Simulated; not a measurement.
# Ga_Al (site 1) (0) in a 96-atom cell of Al3GaN4 (Pm), part 2 of 2

How does the lattice of Al3GaN4 (Pm) respond to Ga_Al (site 1) at charge 0, and which states lie at the filling edge? The model is a cell of 96 host atoms with 1 Al taken out and 1 Ga put in.

Plane-wave PAW DFT, PBEsol; relaxation and single points of a defect supercell.

So far: Starting point; Geometry, PBEsol.

## 3. Levels and charges at this geometry

Level of this step: plane-wave PAW DFT, PBEsol; single point of a neutral defect supercell on the structure relaxed with PBEsol.

The relaxed structure is kept and the sampling changed to a 2×2×2 shifted mesh. This run also reports how far each state near the gap is spread.

The sampling is now a 2×2×2 shifted mesh.

The input, q0.point/input.yaml:

```yaml
crystal:
  checkpoint: "../q0.relax.run"
  host: checkpoint
basis:
  ecutwfc: 420
  xc_grid: 2
hamiltonian:
  xc: pbesol
kpoints:
  mp_grid: { grid: [2, 2, 2], shift: [0.5, 0.5, 0.5] }
scf:
  occupations: { method: fermi_dirac, width: 0.01 }
  max_iter: 80
output:
  forces: true
  eigenvalues: true
  charged_corrections:
    epsilon: [4.99, 4.79, 4.8]
    static_epsilon: [9.98, 8.63, 8.67]
    defect_position: [0.50046, 0.5, 0.417403]
  eigenstates: { localisation: true }
  populations: true
  band_densities: [{ bands: [v1, v1] }, { bands: [c1, c1] }]
  write_density: true
  write_potential: true
  volumetric_format: npy
checkpoint:
  read: "../q0.relax.run"
  write: "../q0.point.run"
  compress: false
  write_wavefunctions: false
  write_every: 100000
```

Started as:

```bash
$ dft run input.yaml --threads 4 --pin off --max-ram 7536MiB --backend cpu --events-out ev --progress --plain --runs-dir out
```

Numbers of over 12 decimals in the logs are rounded to 6 here.

What it wrote:

```text
[...]
crystal.checkpoint: the structure is that of <dir>, a `relax` run, at its step 5: its result, under pbesol at a charge of 0 e; 96 atoms read, 0 with a starting moment; crystal.structure_sha256 for this input is
[...]
Crystal: 96 atoms, lattice volume = 1026.364 Å³
Basis set: ecut = 420 eV, 20007 PW (Γ), exchange–correlation on 144×128×150 points (8 copies of the dense FFT grid, shifted against one another)
Bands: 353, of which v1, the nominal top of the filled ones, is band 257 counted from 1 (256 counted from 0)
Symmetry: 1 space group operations
[...]
k-points: 4 of 8 (time reversal used)
[...]
Stability of the state it starts from, as read at its close in the unpolarized treatment: not read negative (Ritz values of 1 − χ₀K, real part plus size of imaginary part, from 1.1 to 1.6, by its mixing steps under no symmetry)
[...]
iter 1 solved again at ethr=4.06e-8 eV; its pass at ethr=3.10e-3 eV (dr2=2.08e-4 eV) is discarded
[...]
SCF iter   6: F=-85305.149400 eV  HF=-85305.149400 eV  |F-HF|=2.47e-10  |Δ(HF+E_count)|=   6.46e-9  Δρ=1.98e-7  dr2=3.90e-10  ethr=1.14e-12  ⟨swp⟩=4.5  Hψ=7172  notcnv=0
SCF 1 converged in 6 iterations: F = -85305.149400 eV  dr2 = 3.90e-10
[...]
SCF converged after 6 iterations
Free energy (F): -85305.149400 eV
[...]
Internal energy: -85305.149400 eV  (E = F + TS)
E sigma→0 (E₀):  -85305.149400 eV
Fermi energy:    9.799533 eV
[...]
--- Forces (eV/Å), atoms counted from 1 ---
  atom   1  Al     0.00201042     0.00225106     0.00127713
  atom   2  Al    -0.00178248    -0.00073093     0.00237457
  [... 20 atoms left out ...]
  atom  23  N     -0.00164520    -0.00981893    -0.00108637
  [... 1 atom left out ...]
  atom  25  Al    -0.00018351     0.00133908     0.00042888
  [... 40 atoms left out ...]
  atom  66  Ga     0.00128685    -0.00027510     0.00079497
  [... 1 atom left out ...]
  atom  68  Ga    -0.00139331     0.00599973     0.00032974
  atom  69  N     -0.00161500     0.00005544    -0.00355080
  [... 3 atoms left out ...]
  atom  73  Al    -0.00221984     0.00251428    -0.00107364
  [... 1 atom left out ...]
  atom  75  Al     0.00177350     0.00054924    -0.00025271
  [... 2 atoms left out ...]
  atom  78  N      0.00121568     0.00261678     0.00166084
  [... 5 atoms left out ...]
  atom  84  Ga    -0.00505495     0.00497721     0.00170732
  atom  85  N      0.00207039     0.00237493    -0.00168086
  [... 11 atoms left out ...]
  max |Σ_I F_I| component: 1.58e-4 eV/Å
--- Band table (eV) ---
[...]
[... further k-points left out ...]
--- Löwdin populations: 96 sites ---
  site symbol       q [e]
     0     Al      1.9148
     1     Al      1.9120
  [... 20 atoms left out ...]
    22      N      5.7971
  [... 1 atom left out ...]
    24     Al      1.9105
  [... 40 atoms left out ...]
    65     Ga     12.2703
  [... 1 atom left out ...]
    67     Ga     12.2748
    68      N      5.8640
  [... 3 atoms left out ...]
    72     Al      1.9095
  [... 1 atom left out ...]
    74     Al      1.9173
  [... 2 atoms left out ...]
    77      N      5.9343
  [... 5 atoms left out ...]
    83     Ga     12.2748
    84      N      5.8640
  [... 11 atoms left out ...]
  spilling = 0.005311 (of n_electrons = 514.000000)
--- Band densities, each state counted as filled ---
  window                                       electrons  max residual (eV)  cut levels
  bands: [v1, v1]                               2.000000            6.1e-10           0
  bands: [c1, c1]                               2.000000             5.1e-6           0
```

Elapsed: 2.7 min, on 4 threads of Arm Neoverse V1, shared host; peak memory 5.8 GiB; 11 min of CPU time.

The column dr2 measures how far the density is from self-consistency, as an energy; F and HF (Harris–Foulkes) agree once it is small.

Under PBEsol at a 2×2×2 shifted mesh the largest force component on this structure is 0.01 eV/Å.

States next to the filling edge at the first k-point, on the run's own zero (eigenstates.tsv). The participation number counts the atoms that a state is spread over, of 96; bands count from 0.

```tsv
spin	band	energy (eV)	occupation	participation	largest share on	share
both	251	7.351	2.00	55.2	N79	0.03
both	252	7.367	2.00	48.6	N71	0.04
both	253	7.396	2.00	46.7	N23	0.04
both	254	7.427	2.00	58.7	N23	0.03
both	255	7.595	2.00	60.0	N23	0.03
both	256	7.611	2.00	54.7	N23	0.04
both	257	11.975	0.00	85.5	N23	0.02
both	258	12.456	0.00	87.5	Al18	0.02
both	259	12.734	0.00	87.5	Ga66	0.02
both	260	12.887	0.00	91.8	Ga66	0.02
both	261	12.990	0.00	84.5	Ga66	0.02
```

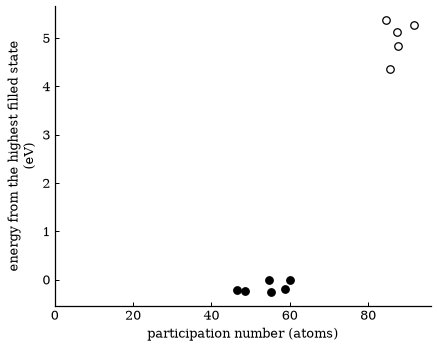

States next to the filling edge at the first k-point: energy against spread. Filled marks are occupied, open marks empty.

Under PBEsol at the first k-point of a 2×2×2 shifted mesh, the highest filled state is spread over 55 of 96 atoms, and the lowest empty one, 4.36 eV above it, is spread over 86 of 96 atoms.

Löwdin populations of the atoms near the centre, and their excess over far atoms of the same element, which can also hold differences between inequivalent host sites (the log counts sites from 0):

```tsv
atom	distance from the centre (Å)	electrons	excess
Ga66	0.01	12.270	-0.010
N69	1.94	5.864	-0.068
N85	1.94	5.864	-0.068
N78	1.95	5.934	0.002
N23	1.95	5.797	-0.135
Al73	3.10	1.910	-0.007
Ga68	3.11	12.275	-0.005
Ga84	3.11	12.275	-0.005
```

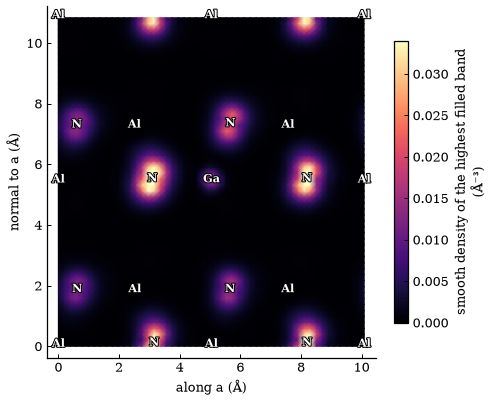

Smooth density of the highest filled band in the ac plane at fractional y = 0.500, through the centre, with atoms of Al and N and Ga within 0.45 Å of it.

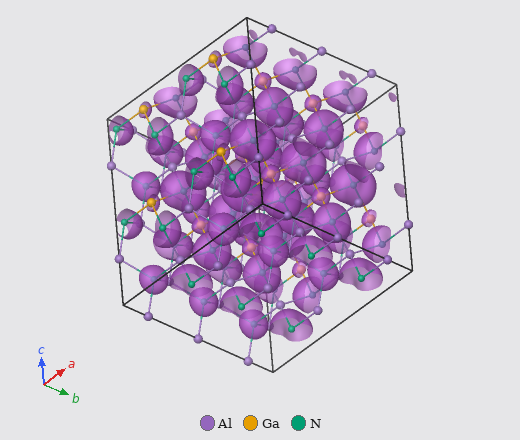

Surface of smooth density of the highest filled band = 0.0037 Å⁻³, which holds about 70 % of the integral of its size.

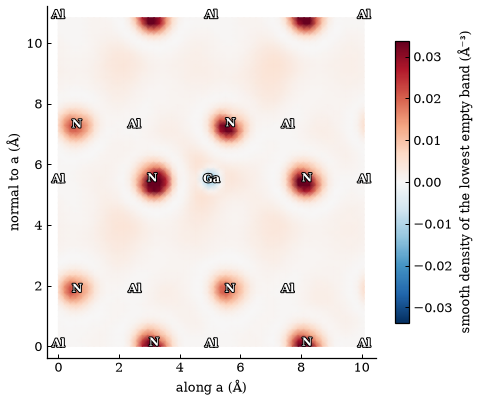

Smooth density of the lowest empty band in the ac plane at fractional y = 0.500, through the centre, with atoms of Al and N and Ga within 0.45 Å of it.

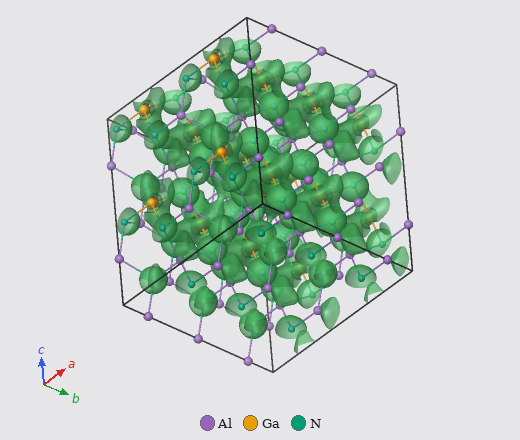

Surfaces of smooth density of the lowest empty band = ±0.0031 Å⁻³, which hold about 50 % of the integral of its size. The two colours are the two signs.

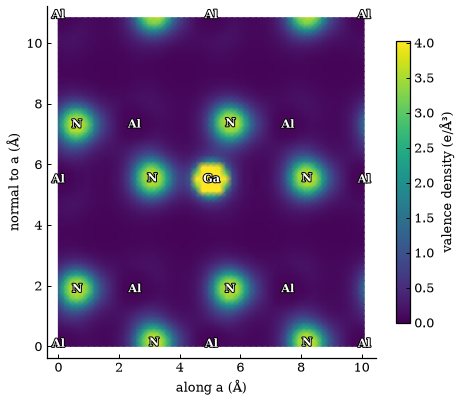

Valence density in the ac plane at fractional y = 0.500, through the centre, with atoms of Al and N and Ga within 0.45 Å of it. It is the smooth field of the valence electrons, not physical close to the nuclei.

## 4. Results

| Item | Value |
| --- | --- |
| charge | 0 |
| total moment | none, the run has no spin polarisation |
| energy gained in the first finished relaxation of this state as set up | 2.67 eV, from the randomly displaced start |
| largest displacement from the ideal sites | 0.05 Å |
| neighbours of Ga66 | N 1.94, N 1.94, N 1.94, N 1.95, Al 3.11, Al 3.11, Ga 3.12, Ga 3.12, Ga 3.12, Ga 3.12, Al 3.12, Al 3.12, Al 3.14, Al 3.14 Å |
| move of Ga66 off its site | 0.01 Å |
| highest filled state at the first k-point | spread over 55 of 96 atoms |
| lowest empty state at the first k-point | 4.36 eV above it, spread over 86 of 96 atoms |

In words: At charge 0 the cell relaxes by 2.67 eV from its start (a figure that depends in part on that start) in its first finished relaxation; after the last one (PBEsol) atoms stand up to 0.05 Å from the ideal sites; at the first k-point the highest filled state is spread over 55 of 96 atoms and the lowest empty one lies 4.36 eV above it. place-levels (PBEsol) holds charge 0 at 0 μB, and puts (+1/0) at 0.00 eV (with band filling) and (0/−1) at 3.50 eV (with band filling) above the valence top, with a gap of 3.48 eV. The energy fell by 2.671 eV from the randomly displaced start; against the sites as typed, N23 ends farthest off, by 0.05 Å, once the mean shift is taken out. Keep in mind: PBEsol makes the gap too small and tends to spread out bound carriers.

[Logs are printed without paths, hosts, clocks, repeated set-up lines and the standing remarks that a program may print on its own settings, such as how far it seeks lower states.]

[Hosts, paths, dates, database ids (printed as entryN), source tags and the programs' standing remarks are cut or masked in the printed files.]

[A defect's name tells the site on which it was built; relaxed atoms can leave that site.]

[For some hosts the program warned that the k-mesh of the response run may be too coarse for force constants and the static dielectric constant; such warnings are not shown here.]
